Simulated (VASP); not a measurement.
# Band structure of Sr₂TaGaO₆

Sr₂TaGaO₆, tetragonal, space group I4/m (No. 87), with a = 5.575 Å and c = 7.895 Å. The plot shows bands taken from an LDA calculation with spin–orbit coupling by VASP (5 × 5 × 5 k-points). Dots are the computed points. Zero is the top of the valence band.

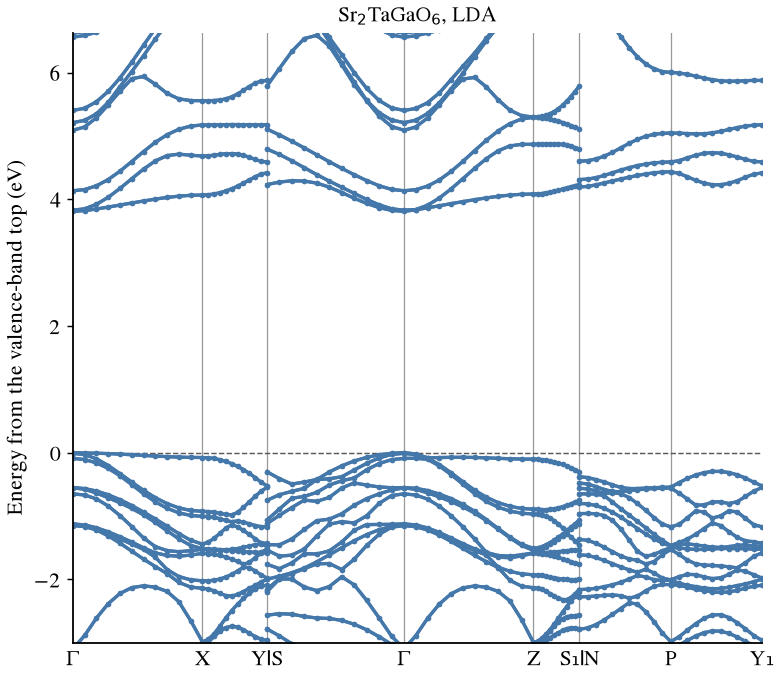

Both band edges lie at Γ on this path. The smallest gap on the path, 3.81 eV, is a vertical one to within 0.01 eV. Gaps from LDA tend to fall short of measured ones, often by a third or more.

| point | highest filled (eV) | lowest empty (eV) | difference (eV) |
| --- | --- | --- | --- |
| Γ | 0.00 | 3.81 | 3.81 |
| X | −0.08 | 4.07 | 4.14 |
| Y | −0.53 | 4.42 | 4.94 |
| S | −0.30 | 4.23 | 4.53 |
| Z | −0.10 | 4.08 | 4.19 |
| S₁ | −0.30 | 4.23 | 4.53 |
| N | −0.38 | 4.19 | 4.57 |
| P | −0.55 | 4.43 | 4.98 |
| Y₁ | −0.53 | 4.42 | 4.94 |

Run time: 5.7 min on 8 MPI ranks of Intel Xeon 6975P-C (Granite Rapids), shared host (VASP, SCF and bands, LDA, spin-orbit, Sr2TaGaO6, 10 atoms, k-mesh 5×5×5, cutoff 520 eV).
